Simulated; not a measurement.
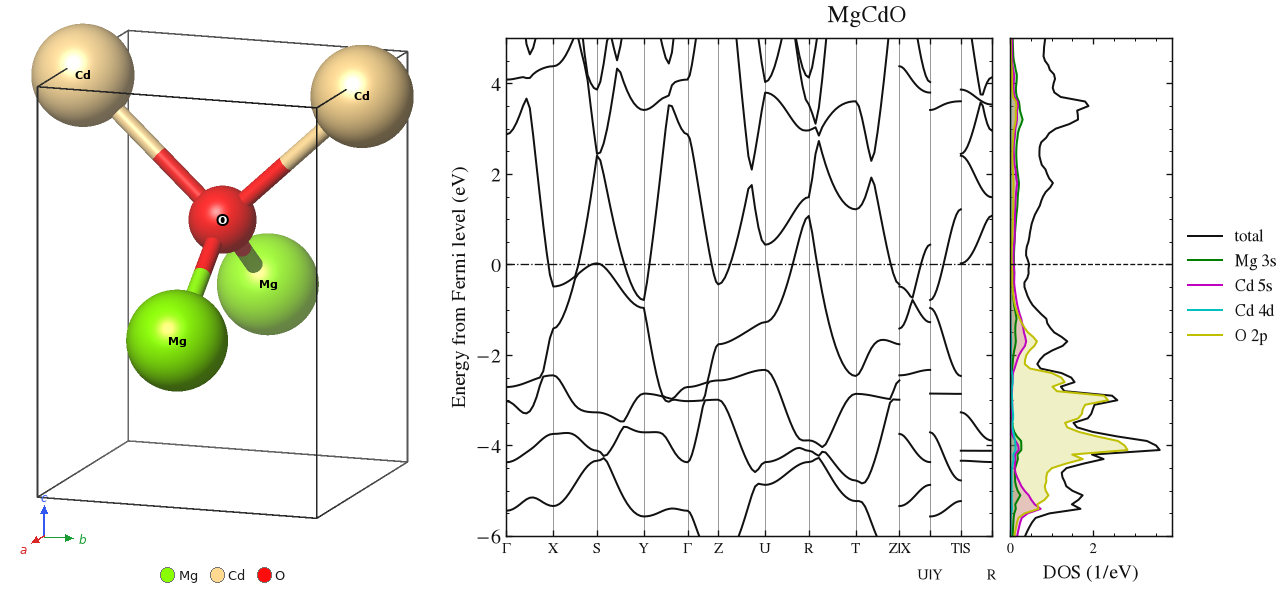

Band structure and density of states, beside the structure. Energies are counted from the Fermi level. The partial curves are projected on Löwdin-orthogonalised atomic shells; they sum to less than the total at higher energies, where shells without a projector contribute.

Structure: MgCdO, space group Pmm2, 3 atoms in the cell.

Level of theory: DFT PBE, scalar-relativistic, plane waves, PAW, no spin polarisation, 14×14×10 k mesh, 420 eV cutoff.

### Does this material conduct, going by its bands?

A metal: 2 bands cross the Fermi level along this path.

### Where is the tallest peak in the window, and which states make it?

The tallest peak in the window is at −4.1 eV; by projected weight it is O 2p (80 %).

The structure is an invented one, so it need not be a known or stable phase.

Cost: the PBE single point behind this (3 atoms in its input) needed 60 s of wall time on one thread of Intel Xeon 6975P-C (Granite Rapids), with a peak memory of 0.79 GiB. The host was shared with other jobs. The program was a development build.
